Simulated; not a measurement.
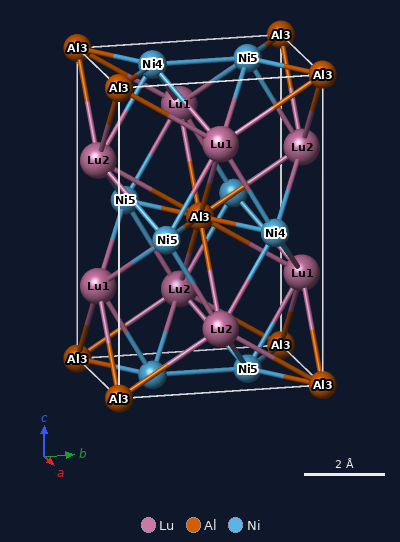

Figure 1. The structure as given in the input (ball-and-stick view of the cell 2 times as large as that of the calculation, set on its symmetry axes, seen slightly off an axis; atoms are numbered from 1 in the order of the input). An atom can appear more than once, as a periodic image.

# Single-point calculation, with input and output: Lu2AlNi2

- system: Lu2AlNi2 (5 atoms in the cell)
- method: DFT r2SCAN, scalar-relativistic, plane waves, PAW, no spin polarisation

The structure derives from a Materials Project entry. Figures and captions count atoms from 1; the log counts them from 0 in places.

The input:
```yaml
crystal:
  lattice:
    - [-4.1034281, 0.0, 0.0]
    - [-2.05171405, -2.63650112, 4.01993099]
    - [-2.05171405, 2.63650112, 4.01993099]
  atoms:
    - { symbol: Lu, position: [0.20239682, 0.29760318, 0.29760318] }
    - { symbol: Lu, position: [0.79760318, 0.70239682, 0.70239682] }
    - { symbol: Al, position: [0.0, 0.0, 0.0] }
    - { symbol: Ni, position: [0.5, 0.73346718, 0.26653282] }
    - { symbol: Ni, position: [0.5, 0.26653282, 0.73346718] }
basis:
  ecutwfc: 500
  fft_grid_basis: typed
kpoints:
  mp_grid: { grid: [10, 10, 10] }
hamiltonian:
  xc: r2scan
  pseudopotentials: { kind: paw }
scf:
  occupations: { method: gaussian, width: 0.05 }
output:
  forces: true
  stress: true
  eigenvalues: true
  bader: true
  write_density: true
  volumetric_format: npy
```

Launch command:
```bash
dft run input.yaml --threads 2 --pin off --max-ram 4096MiB --backend cpu --events-out ev --progress --plain --runs-dir out
```

Output:
```
Engine: dft, aarch64-unknown-linux-gnu
Pseudopotentials: kind: paw
Pseudopotential: Lu, paw, valence charge 25, recommended cutoff 500 eV (meta_gga), Lu.paw
Pseudopotential: Al, paw, valence charge 3, recommended cutoff 500 eV (meta_gga), Al.paw
Pseudopotential: Ni, paw, valence charge 18, recommended cutoff 500 eV (meta_gga), Ni.paw
Functional definition: r2SCAN
  parameter k0 = 0.174
  parameter k1 = 0.065
  parameter a1 = 4.9479
  exchange = r2scan_x(k0 = k0, k1 = k1, a1 = a1)
  correlation = r2scan_c
Crystal: 5 atoms, lattice volume = 86.981 Å³
Basis set: ecut = 500 eV, 2261 PW (Γ), exchange–correlation on 120×160×160 points (64 copies of the dense FFT grid, shifted against one another)
Bands: 54, of which v1, the nominal top of the filled ones, is band 45 counted from 1 (44 counted from 0)
Symmetry: 8 space group operations
Space group: Immm (ITA 71), of the structure as read, at distance tolerance 4.4e-5 Å
k-points: 171 of 1000
Non-local potential: Lu, projectors of the file, l = 0: 3, l = 1: 2, l = 2: 2, l = 3: 3
Non-local potential: Al, projectors of the file, l = 0: 2, l = 1: 2, l = 2: 1
Non-local potential: Ni, projectors of the file, l = 0: 3, l = 1: 2, l = 2: 3, l = 3: 1
PAW form: soft (Blöchl's): semilocal exchange-correlation on the pseudo side does not see the compensation charge
PAW frozen core: Lu, regenerated for the run's functional (the file was generated under x = pbe(κ = 0.804, μ = 0.2195149727645171), c = pbe(β = 0.06672455060314922))
PAW frozen core: Al, regenerated for the run's functional (the file was generated under x = pbe(κ = 0.804, μ = 0.2195149727645171), c = pbe(β = 0.06672455060314922))
PAW frozen core: Ni, regenerated for the run's functional (the file was generated under x = pbe(κ = 0.804, μ = 0.2195149727645171), c = pbe(β = 0.06672455060314922))
PAW one-centre angular grid: Lu, 974 points (default); XC on 160 Gauss nodes
PAW one-centre angular grid: Al, 302 points (default); XC on 160 Gauss nodes
PAW one-centre angular grid: Ni, 590 points (default); XC on 160 Gauss nodes
Initial density: superposition of atomic densities (neutral atoms: chi_scale 0, normalization atom), corrected by the library's trained network
Initial wavefunctions: pseudopotential atomic-orbital guess
Functional: x = r2scan, c = r2scan; τ floored in thin density (d = 2e-4 eV/Å³)
SCF iter   1: F=—  HF=-41721.277823 eV  |F-HF|=—  |Δ(HF+E_count)|=         —  Δρ=3.19e-2  dr2=7.68e-1  dr2_τ=1.30e-1  ethr=1.77e-3  ⟨swp⟩=5.8  Hψ=41105  notcnv=0  defer=30
preconditioner: auto → Kerker (q_TF=auto, 2.739 Å⁻¹)  [metal: Δε(μ)=0.009 eV  Ē_g=11.274 eV  σ=0.050 eV  W_gap=0.10  n_scr=28 (ndim 8)  ℏωp=33.1 eV  f_vac=0.000  D(μ)=3.84/eV (n_scr^D=32)]
SCF iter   2: F=—  HF=-41721.456627 eV  |F-HF|=—  |Δ(HF+E_count)|=   1.79e-1  Δρ=4.55e-2  dr2=1.11e0  dr2_τ=1.49e-2  ethr=8.63e-4  ⟨swp⟩=4.2  Hψ=23424  notcnv=0  defer=643
SCF iter   3: F=—  HF=-41721.329294 eV  |F-HF|=—  |Δ(HF+E_count)|=   1.27e-1  Δρ=8.15e-3  dr2=6.44e-2  dr2_τ=6.67e-4  ethr=8.63e-4  ⟨swp⟩=4.0  Hψ=20022  notcnv=0  defer=629
SCF iter   4: F=—  HF=-41721.323293 eV  |F-HF|=—  |Δ(HF+E_count)|=   6.00e-3  Δρ=4.53e-3  dr2=2.17e-2  dr2_τ=2.91e-4  ethr=7.23e-5  ⟨swp⟩=2.1  Hψ=12980  notcnv=0  defer=629
SCF iter   5: F=—  HF=-41721.322561 eV  |F-HF|=—  |Δ(HF+E_count)|=   7.32e-4  Δρ=4.96e-3  dr2=1.28e-2  dr2_τ=1.61e-4  ethr=2.44e-5  ⟨swp⟩=2.0  Hψ=16124  notcnv=0  defer=629
SCF iter   6: F=—  HF=-41721.322622 eV  |F-HF|=—  |Δ(HF+E_count)|=   6.10e-5  Δρ=1.61e-3  dr2=2.68e-3  dr2_τ=8.35e-5  ethr=1.44e-5  ⟨swp⟩=2.1  Hψ=13465  notcnv=0  defer=629
SCF iter   7: F=—  HF=-41721.322597 eV  |F-HF|=—  |Δ(HF+E_count)|=   2.50e-5  Δρ=1.80e-3  dr2=2.71e-3  dr2_τ=1.73e-5  ethr=3.01e-6  ⟨swp⟩=1.7  Hψ=12285  notcnv=0  defer=619
SCF iter   8: F=—  HF=-41721.322448 eV  |F-HF|=—  |Δ(HF+E_count)|=   1.49e-4  Δρ=9.64e-4  dr2=6.85e-4  dr2_τ=3.38e-6  ethr=3.01e-6  ⟨swp⟩=1.1  Hψ=8628  notcnv=0  defer=619
SCF iter   9: F=—  HF=-41721.322405 eV  |F-HF|=—  |Δ(HF+E_count)|=   4.30e-5  Δρ=1.02e-4  dr2=6.68e-6  dr2_τ=2.01e-7  ethr=7.70e-7  ⟨swp⟩=2.0  Hψ=11914  notcnv=0  defer=619
SCF iter  10: F=—  HF=-41721.322399 eV  |F-HF|=—  |Δ(HF+E_count)|=   6.49e-6  Δρ=3.48e-5  dr2=9.50e-7  dr2_τ=6.25e-8  ethr=7.51e-9  ⟨swp⟩=3.2  Hψ=20419  notcnv=0  defer=619
SCF iter  11: F=—  HF=-41721.322399 eV  |F-HF|=—  |Δ(HF+E_count)|=   1.81e-7  Δρ=6.53e-5  dr2=2.71e-6  dr2_τ=5.64e-8  ethr=1.07e-9  ⟨swp⟩=2.1  Hψ=15516  notcnv=0  defer=619  recentre
SCF iter  12: F=—  HF=-41721.322399 eV  |F-HF|=—  |Δ(HF+E_count)|=   2.56e-7  Δρ=8.43e-6  dr2=3.76e-8  dr2_τ=4.58e-10  ethr=1.12e-10  ⟨swp⟩=11.6  Hψ=65570  notcnv=0
SCF iter  13: F=-41721.322399 eV  HF=-41721.322399 eV  |F-HF|=2.71e-9  |Δ(HF+E_count)|=   2.29e-8  Δρ=2.71e-6  dr2=4.22e-9  dr2_τ=5.47e-10  ethr=4.23e-11  ⟨swp⟩=5.2  Hψ=40568  notcnv=0
SCF 1 converged in 13 iterations: F = -41721.322399 eV  dr2 = 4.22e-9
  greatest PAW one-centre occupation: 1.001 electrons in one spin orbital (limit 2), on the Ni atom at site 4 (counted from 0), in its partial waves of l = 1
```

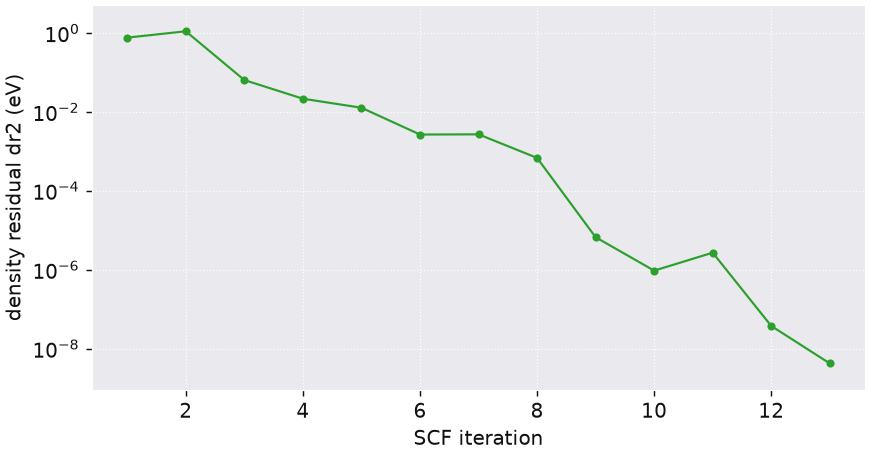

Figure 2. Convergence of the self-consistent field: density residual dr2 against the SCF iteration. The residual comes down, with one marked jump up, by a factor of about 3, at step 11.

```
SCF converged after 13 iterations
Free energy (F): -41721.322399 eV
Harris-Foulkes:  -41721.322399 eV  (|F-HF|=2.71e-9)
Internal energy: -41721.318012 eV  (E = F + TS)
E sigma→0 (E₀):  -41721.320205 eV
Entropy (-TS):   -0.004386 eV (-0.877 meV/atom)
Fermi energy:    15.251134 eV
--- Per-component energies (eV) ---
  E_band       = -630.261480
  E_kinetic    = 1435.329119
  E_local      = -21666.730209  (includes V_loc(G=0)·N_el)
  E_nonlocal   = 2429.368580
  E_hartree    = 9190.142288
  E_xc         = -625.661666
  E_vxc        = -853.573928  (∫ρ·V_xc dr)
  E_paw        = -18531.790385  (= ΣΔE_a)
  E_vpaw       = -406.142058  (= ΣTr[D̂ρ^β])
  E_aug_tail   = 0.000485  (compensation charges beyond the density's cutoff)
  E_vtau       = 51.211023  (kinetic-family band-sum trace: ∫τ·v_τ [+ j·A + Jᵃ·Aᵃ] dr)
  E_ewald      = -13952.671025
  E_core_change = 0.694801  (= ΣΔE_core)
  E_smearing   = -0.004386  (= −TS)
  E_closure    = 0.000000  (closes the sum)
  Σ components = -41721.322399   (vs F -41721.322399, Δ=0.00e0)
--- Forces (eV/Å), atoms counted from 1 ---
  atom   1  Lu     0.00000000     0.00000000     0.01496739
  atom   2  Lu     0.00000000     0.00000000    -0.01496739
  atom   3  Al    -0.00000000     0.00000000     0.00000000
  atom   4  Ni     0.00000000     0.06146764     0.00000000
  atom   5  Ni     0.00000000    -0.06146764     0.00000000
  max |Σ_I F_I| component: 1.58e-30 eV/Å
--- Stress (GPa, compression-positive) ---
        0.712598       0.000000       0.000000
        0.000000       0.135781       0.000000
        0.000000       0.000000       0.668945
  P = ⅓ Tr σ = 0.5058 GPa (5.058 kbar)
--- Band table (eV; the first three rows and the last of 171) ---
  k-point 0: bands = ["-91.5773", "-91.5695", "-50.5586", "-50.4970", "-50.4890", "-50.4757", "-50.4730", "-50.4652", "-42.3395", "-42.3047", "-12.5919", "-12.4839", "-12.4134", "-12.3018", "-12.2811", "-12.2706", "6.4407", "10.4235", "10.4445", "10.4623", "10.4638", "10.4651", "10.4738", "10.4757", "10.4977", "10.5060", "10.5077", "10.5111", "10.5130", "10.5211", "10.5416", "11.2596", "11.7554", "12.1649", "12.3851", "12.5384", "13.1532", "13.4368", "13.4893", "13.8551", "13.8758", "14.2196", "14.5785", "14.7055", "15.4801", "15.6427", "15.7075", "16.0535", "16.8383", "19.1298", "19.6454", "20.9844", "21.1383", "22.2491"]
  k-point 1: bands = ["-91.5772", "-91.5696", "-50.5573", "-50.4969", "-50.4891", "-50.4769", "-50.4729", "-50.4653", "-42.3388", "-42.3054", "-12.5865", "-12.4875", "-12.4101", "-12.3082", "-12.2788", "-12.2740", "6.5381", "10.4221", "10.4468", "10.4604", "10.4614", "10.4652", "10.4776", "10.4784", "10.4941", "10.5056", "10.5058", "10.5098", "10.5144", "10.5218", "10.5414", "11.1482", "11.7684", "12.2082", "12.3972", "12.5403", "13.1343", "13.4179", "13.4548", "13.6554", "13.8003", "14.2240", "14.4952", "14.8180", "15.4338", "15.8193", "15.8527", "16.2479", "16.7322", "19.0615", "19.5352", "20.7870", "20.9174", "22.0748"]
  k-point 2: bands = ["-91.5770", "-91.5698", "-50.5539", "-50.4966", "-50.4894", "-50.4803", "-50.4726", "-50.4656", "-42.3365", "-42.3075", "-12.5713", "-12.4959", "-12.4004", "-12.3279", "-12.2838", "-12.2717", "6.8210", "10.4126", "10.4506", "10.4580", "10.4589", "10.4643", "10.4767", "10.4848", "10.4878", "10.4987", "10.5051", "10.5121", "10.5171", "10.5229", "10.5405", "10.8217", "11.8718", "12.3250", "12.4334", "12.5180", "13.0683", "13.3642", "13.3660", "13.4159", "13.6048", "13.8411", "14.7525", "14.9065", "15.1531", "16.1271", "16.4272", "16.5779", "16.6563", "18.8546", "19.2336", "20.3153", "20.8649", "21.6874"]
  k-point 170: bands = ["-91.5764", "-91.5704", "-50.5448", "-50.4960", "-50.4904", "-50.4895", "-50.4718", "-50.4665", "-42.3264", "-42.3155", "-12.5693", "-12.5668", "-12.4952", "-12.2827", "-12.2684", "-12.2597", "9.4255", "10.2297", "10.4523", "10.4569", "10.4632", "10.4668", "10.4792", "10.4814", "10.4892", "10.4977", "10.5075", "10.5128", "10.5147", "10.5174", "10.5686", "10.6465", "11.5660", "11.8406", "12.3123", "12.7649", "12.9363", "12.9933", "13.1055", "13.2614", "13.3889", "13.4296", "13.4758", "13.9463", "15.5281", "15.5875", "16.1062", "16.8989", "17.7262", "19.2430", "19.4960", "19.9044", "20.2226", "21.9585"]
--- Bader charges: 5 sites ---
  site symbol  charge [e]  shift [e]
     0     Lu      1.4407     0.0000
     1     Lu      1.4406     0.0000
     2     Al      0.5754     0.0027
     3     Ni     -1.7283     0.0013
     4     Ni     -1.7284     0.0013
  estimated error of the sums over rays = 8.2e-4 e
```

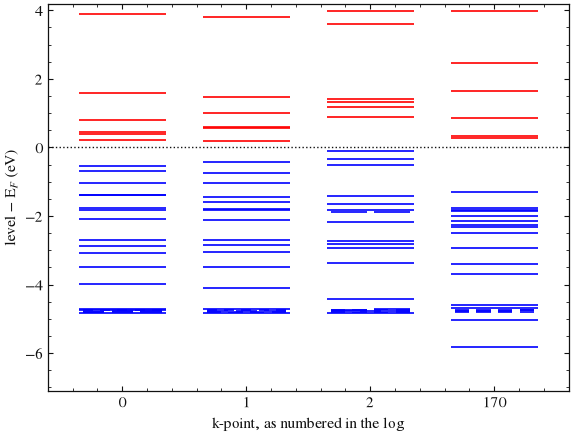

Figure 3. Kohn–Sham levels near the Fermi level (dotted) at the few k-points that the log prints; levels within 0.02 eV of each other stand side by side. The system is metallic on the full mesh.

Results in brief:

```json
{"quantity": "outcome", "value": "converged"}
{"quantity": "space group (tolerance 0.01 Å)", "value": "Immm (71)"}
{"quantity": "electrons treated", "value": "89"}
{"quantity": "free energy", "value": "−41721.3224 eV"}
{"quantity": "Fermi energy", "value": "15.251 eV"}
{"quantity": "gap on the k-point mesh", "value": "none (metallic)"}
{"quantity": "pressure", "value": "0.51 GPa"}
{"quantity": "largest force (length of the vector)", "value": "0.061 eV/Å"}
{"quantity": "hardware", "value": "2 threads of Arm Neoverse N1, 98 GiB of memory available, shared host"}
{"quantity": "wall time", "value": "3.5 min (CPU time 6.8 min)"}
{"quantity": "peak memory", "value": "1 GiB"}
```

The run has no spin polarisation, so a magnetic state may lie lower.
